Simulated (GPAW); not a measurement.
# CaSe with and without local fields

CaSe (space group Fm3̄m, No. 225), with a = 5.912 Å. The response was computed with PBE in GPAW, in the random-phase approximation with local fields, on a mesh of 10 × 10 × 10 k-points, with Lorentzian lines of 0.30 eV full width, widened afterwards by a Gaussian of 0.44 eV to dampen the ripples of the k-mesh.

The dashed curve comes from the same bands and matrix elements, but takes the inner field as uniform.

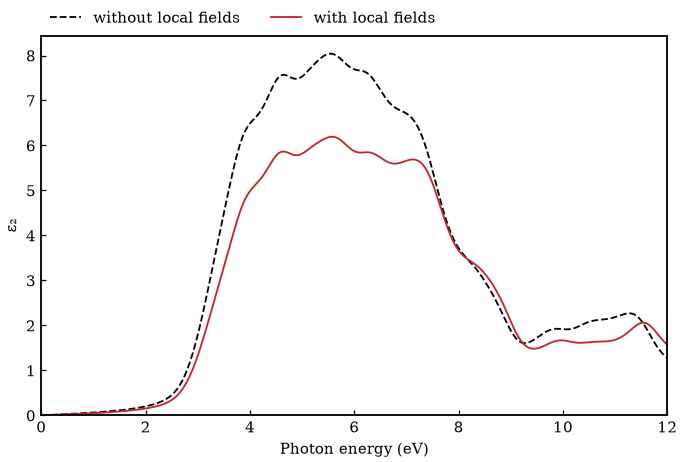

Local fields take the electrons' dielectric constant ε∞ from 6.06 to 5.15, a change of −14.9 %. Over the range shown they shrink the area under ε₂ by 17 %. The tallest peak of ε₂ stays near 5.6 eV while its height goes from 8.04 to 6.19.

Small bumps, above all near the onset, can be left over from the k-mesh. The attraction between electron and hole is left out; it would move strength to lower energies. The smallest gap of all, 2.04 eV on the mesh, is indirect; the weak absorption that sets in there needs phonons and is missing here. PBE as a rule gives too small gaps, so direct absorption probably starts at a higher energy in the real crystal.

Measured cost of this study's runs, whether or not they are used above (GPAW, PBE, CaSe, 2 atoms, cutoff 500 eV), all on 1 thread of Intel Xeon Platinum 8488C (Sapphire Rapids), shared host:

| run | k-mesh | local-field cutoff | wall time |
| --- | --- | --- | --- |
| SCF | 7×7×7 | – | 6.8 s |
| states at fixed density | 10×10×10 | – | 48 s |
| dielectric function | 10×10×10 | 50 eV | 9.1 s |

Each time is that of one step. Some steps read the files of earlier runs, which need not all be listed here.
